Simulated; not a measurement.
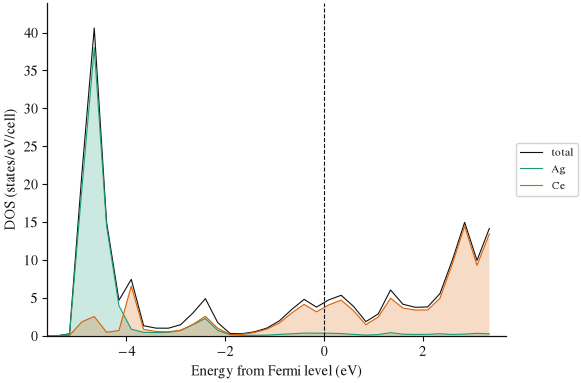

Density of states of CeAg, space group P4/mmm (No. 123), 4 atoms in the cell, a database entry, rescaled. Computed with an electronic-structure code: DFT with PBE, PAW plane waves, U = 7.14 eV, J = 0.49 eV on Ce f, spin-polarised, 5×6×5 k mesh, 420 eV cutoff, Fermi-Dirac smearing of 0.023 eV. Energies are counted from the Fermi level. The partial curves are projected on Löwdin-orthogonalised atomic shells.

It is a metal. The density of states at the Fermi level is about 4.3 per eV and cell (mean within 0.25 eV), or 1.1 per atom. By projected weight, the states within 0.3 eV of the Fermi level are Ce almost alone. The tallest peak in the window is at −4.7 eV; by projected weight it is Ag almost alone.

This magnetic state lies 4 meV an atom above the lowest one found.

Run time: the run behind this (4 atoms in its input) took 1.8 min (wall time) on one thread (processor not recorded). The program was a development build.
